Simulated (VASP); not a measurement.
## AcBr3: NMR shieldings

Aim: NMR shielding tensors and field gradients of AcBr3. The cell has space group P6_3/m. The start is a cell from a database of measured crystal structures.

Program: VASP 6.6.1. Level of theory: LDA; plane waves and PAW (Ac, Br), in the first sound run; inputs show where later runs differ. Results are calculated unless marked as measured.

The database entry behind the starting cell is an old determination (1948), so it need not match the best structure at ambient conditions.

## 1. The structure

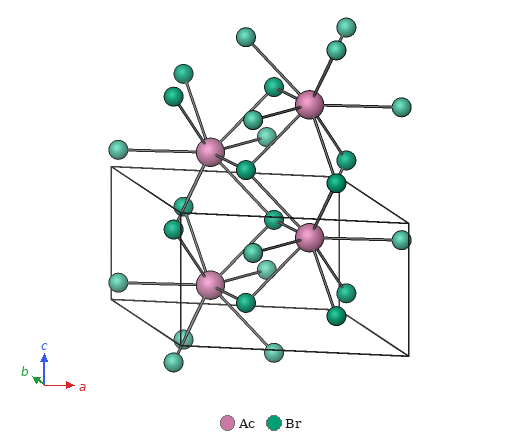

Start, viewed slightly off an axis; actinium pink, bromine teal. 1×1×2 cells are drawn. Some periodic images of atoms are drawn too.

## 2. Ground state

A ground-state run shows first whether the cell has a gap, which the response steps need; its size sets how fine their mesh has to be.

INCAR reads:

```
SYSTEM = AcBr3
PREC = Accurate
ENCUT = 400
EDIFF = 1E-07
NELM = 100
ISMEAR = 0
SIGMA = 0.01
LREAL = .FALSE.
ALGO = Normal
GGA = CA
NBANDS = 40
LASPH = .TRUE.
LORBIT = 11
LWAVE = .FALSE.
LCHARG = .FALSE.
KPAR = 4
NCORE = 2
```

POSCAR reads:

```
AcBr3
1.0
    8.0700000000      0.0000000000      0.0000000000
   -4.0350000000      6.9888250085      0.0000000000
    0.0000000000      0.0000000000      4.6900000000
Ac Br
2 6
Direct
    0.6666666667      0.3333333333      0.7500000000
    0.3333333333      0.6666666667      0.2500000000
    0.2919999999      0.9170000000      0.7500000000
    0.9170000000      0.6250000001      0.2500000000
    0.6250000001      0.7080000001      0.7500000000
    0.7080000001      0.0830000000      0.2500000000
    0.0830000000      0.3749999999      0.7500000000
    0.3749999999      0.2919999999      0.2500000000
```

KPOINTS reads:

```
Automatic mesh
0
Gamma
3 3 4
0 0 0
```

Potentials, in the order of the species: Ac and Br (PBE family, release 64).

Started as:

```console
$ mpirun -np 8 vasp_std
```

Output:

```text
[banner, memory and clock lines left out]
running    8 mpi-ranks, on    1 nodes
 distrk:  each k-point on    2 cores,    4 groups
 distr:  one band on    2 cores,    1 groups

 POSCAR found type information on POSCAR AcBr
 POSCAR found :  2 types and       8 ions
|                                                                             |
|               ----> ADVICE to this user running VASP <----                  |
|                                                                             |
|     You enforced a specific xc type in the INCAR file but a different       |
|     [... a line on the potential file left out ...]
|     I HOPE YOU KNOW WHAT YOU ARE DOING!                                     |
|                                                                             |

 LDA part: xc-table for (Slater(with rela. corr.)+CA(PZ))
 , standard interpolation
 POSCAR, INCAR and KPOINTS ok, starting setup
 FFT: planning ... GRIDC
 FFT: planning ... GRID_SOFT
 FFT: planning ... GRID
 WAVECAR not read
 entering main loop
       N       E                     dE             d eps       ncg     rms          rms(c)
DAV:   1     0.628823370505E+03    0.62882E+03   -0.21539E+04   720   0.113E+03
DAV:   2     0.596211280948E+02   -0.56920E+03   -0.55984E+03   992   0.320E+02
DAV:   3    -0.352540308172E+02   -0.94875E+02   -0.93636E+02  1112   0.122E+02
DAV:   4    -0.393660088860E+02   -0.41120E+01   -0.40961E+01  1032   0.312E+01
DAV:   5    -0.396105999347E+02   -0.24459E+00   -0.24439E+00  1280   0.627E+00    0.181E+01
DAV:   6    -0.391081002063E+02    0.50250E+00   -0.10659E+00   904   0.418E+00    0.118E+01
DAV:   7    -0.391038342282E+02    0.42660E-02   -0.13727E+00  1200   0.482E+00    0.140E+00
DAV:   8    -0.390645774927E+02    0.39257E-01   -0.37681E-01   864   0.275E+00    0.500E-01
DAV:   9    -0.390663672252E+02   -0.17897E-02   -0.42761E-02   904   0.106E+00    0.187E-01
DAV:  10    -0.390665349448E+02   -0.16772E-03   -0.35855E-03  1320   0.277E-01    0.104E-01
DAV:  11    -0.390665535103E+02   -0.18566E-04   -0.14566E-04   960   0.542E-02    0.210E-02
DAV:  12    -0.390665489357E+02    0.45747E-05   -0.17129E-05  1032   0.235E-02    0.118E-02
DAV:  13    -0.390665522717E+02   -0.33361E-05   -0.36194E-05  1176   0.252E-02    0.943E-03
DAV:  14    -0.390665503763E+02    0.18954E-05   -0.71172E-06  1024   0.138E-02    0.353E-03
DAV:  15    -0.390665501599E+02    0.21641E-06   -0.27328E-06  1192   0.642E-03    0.177E-03
DAV:  16    -0.390665501564E+02    0.35643E-08   -0.16469E-07   648   0.176E-03
   1 F= -.39066550E+02 E0= -.39066550E+02  d E =-.581333E-88
```

The job ended after 38 s (8 MPI ranks of AMD EPYC 7R43, shared host; peak memory 1.4 GiB; 4.8 min of CPU time).

Lines that name or quote the potential files are left out of all logs, and their timing lines are given in words.

From OUTCAR (step 2):

```text
ion  position               nearest neighbor table
   1  0.667  0.333  0.750-   7 3.20   3 3.20   5 3.20   6 3.22   6 3.22   4 3.22   4 3.22   8 3.22
                             8 3.22
   2  0.333  0.667  0.250-   4 3.20   6 3.20   8 3.20   3 3.22   3 3.22   7 3.22   7 3.22   5 3.22
                             5 3.22
   3  0.292  0.917  0.750-   1 3.20   2 3.22   2 3.22
   4  0.917  0.625  0.250-   2 3.20   1 3.22   1 3.22
   5  0.625  0.708  0.750-   1 3.20   2 3.22   2 3.22
   6  0.708  0.083  0.250-   2 3.20   1 3.22   1 3.22
   7  0.083  0.375  0.750-   1 3.20   2 3.22   2 3.22
   8  0.375  0.292  0.250-   2 3.20   1 3.22   1 3.22

  LATTYP: Found a hexagonal cell.
 ALAT       =     8.0700000000
 C/A-ratio  =     0.5811648079

 Subroutine GETGRP returns: Found 12 space group operations
 (whereof  6 operations were pure point group operations)

The static configuration has the point symmetry S_6 .
 The point group associated with its full space group is C_6h.

 Found      9 irreducible k-points:

   k-points           NKPTS =      9   k-points in BZ     NKDIM =      9   number of bands    NBANDS=     40

   dimension x,y,z NGX =    54 NGY =   54 NGZ =   32
   dimension x,y,z NGXF=   108 NGYF=  108 NGZF=   64

   ENCUT  =  400.0 eV  29.40 Ry    5.42 a.u.  13.16 13.16  7.65*2*pi/ulx,y,z

   NELECT =      64.0000    total number of electrons

 k-points in reciprocal lattice and weights: Automatic mesh
   0.00000000  0.00000000  0.00000000       0.028
   0.33333333 -0.00000000  0.00000000       0.167
   0.33333333  0.33333333  0.00000000       0.056
   0.00000000  0.00000000  0.25000000       0.056
   0.33333333 -0.00000000  0.25000000       0.333
   0.33333333  0.33333333  0.25000000       0.111
   0.00000000  0.00000000  0.50000000       0.028
   0.33333333 -0.00000000  0.50000000       0.167
   0.33333333  0.33333333  0.50000000       0.056

 average (electrostatic) potential at core
       1 -74.4785       2 -74.4785       3 -62.5425       4 -62.5425       5 -62.5425
       6 -62.5425       7 -62.5425       8 -62.5425

 E-fermi :   1.3678

 k-point     1 :       0.0000    0.0000    0.0000
  band No.  band energies     occupation
    ...
     28       0.3589      2.00000
     29       0.6369      2.00000
     30       1.2062      2.00000
     31       1.2062      2.00000
     32       1.2284      2.00000
     33       5.0047      0.00000
     34       5.7559      0.00000
     35       5.7739      0.00000
     36       5.7739      0.00000
     37       6.1681      0.00000
    ...

 k-point     2 :       0.3333   -0.0000    0.0000
  band No.  band energies     occupation
    ...
     28       0.5272      2.00000
     29       0.6030      2.00000
     30       0.9023      2.00000
     31       0.9364      2.00000
     32       1.1586      2.00000
     33       5.3874      0.00000
     34       5.5450      0.00000
     35       5.8794      0.00000
     36       5.9861      0.00000
     37       6.2110      0.00000
    ...

 k-point     3 :       0.3333    0.3333    0.0000
  band No.  band energies     occupation
    ...
     28       0.5485      2.00000
     29       0.5485      2.00000
     30       0.9105      2.00000
     31       1.0143      2.00000
     32       1.0143      2.00000
     33       5.6676      0.00000
     34       5.6676      0.00000
     35       5.7418      0.00000
     36       5.8540      0.00000
     37       6.1686      0.00000
    ...

  Total       -4.7386298     -4.7386298     -4.8799003     -0.0000000      0.0000000      0.0000000
  in kB      -28.7020436    -28.7020436    -29.5577240     -0.0000001      0.0000000      0.0000000
  external PRESSURE =     -28.9872704 kB  Pullay stress =       0.0000000 kB

  energy-cutoff  :      400.00
  volume of cell :      264.52
      direct lattice vectors                 reciprocal lattice vectors
     8.070000000  0.000000000  0.000000000     0.123915737  0.071542784  0.000000000
    -4.035000000  6.988825009  0.000000000     0.000000000  0.143085569  0.000000000
     0.000000000  0.000000000  4.690000000     0.000000000  0.000000000  0.213219616

 POSITION                                       TOTAL-FORCE (eV/Angst)
 -----------------------------------------------------------------------------------
      4.03500      2.32961      3.51750         0.000000      0.000000     -0.000000
     -0.00000      4.65922      1.17250         0.000000      0.000000      0.000000
     -1.34366      6.40875      3.51750         0.352903     -0.110469     -0.000000
      4.87831      4.36802      1.17250         0.080783     -0.360857      0.000000
      2.18697      4.94809      3.51750        -0.272120     -0.250388     -0.000000
      5.37866      0.58007      1.17250        -0.352903      0.110469     -0.000000
     -0.84331      2.62081      3.51750        -0.080783      0.360857     -0.000000
      1.84803      2.04074      1.17250         0.272120      0.250388      0.000000
 -----------------------------------------------------------------------------------
    total drift:                               -0.000001      0.000000     -0.000000

  FREE ENERGIE OF THE ION-ELECTRON SYSTEM (eV)
  ---------------------------------------------------
  free  energy   TOTEN  =       -39.0665501564 eV

  energy  without entropy=      -39.0665501564  energy(sigma->0) =      -39.06655016

 total charge
# of ion       s       p       d       f       tot
--------------------------------------------------
    1        2.040   5.660   0.406   0.106   8.212
    2        2.040   5.660   0.406   0.106   8.212
    3        1.602   3.238   0.010   0.000   4.850
    4        1.602   3.238   0.010   0.000   4.850
    5        1.602   3.238   0.010   0.000   4.850
    6        1.602   3.238   0.010   0.000   4.850
    7        1.602   3.238   0.010   0.000   4.850
    8        1.602   3.238   0.010   0.000   4.850
--------------------------------------------------
tot         13.690  30.747   0.874   0.212  45.523

[... 3 further parts left out ...]
```

The gap is read on the k-mesh alone, so it is an upper bound where the band edges lie off the mesh. The PAW data sets were made with PBE, a small mismatch for LDA.

A gap read on the k-mesh alone can miss the band edges.

Numbers from this step:

```yaml
free_energy_toten: -39.07 eV
fermi_energy: 1.368 eV
pressure: -2.899 GPa
gap_on_the_k_mesh: 3.776 eV
least_direct_gap_on_the_k_mesh: 3.776 eV
```

The cell has a gap of 3.78 eV on this mesh and a pressure of -2.9 GPa, which holds the misfit of the given cell and coordinates with this functional, and any error of cutoff, mesh and data sets. Spin-orbit coupling is left out, which can shift or reorder these edges. Forces of up to 0.37 eV/Å remain in these settings, with PBE data sets under LDA.

[end of part 1 of 3]

[Lines on the potential files, build, host, timing and source positions are cut from VASP's logs without a mark.]

[Logs are printed without paths, hosts, clocks, repeated set-up lines and the standing remarks that a program may print on its own settings, such as how far it seeks lower states.]

[Hosts, paths, dates, database ids (printed as entryN), source tags and the programs' standing remarks are cut or masked in the printed files.]
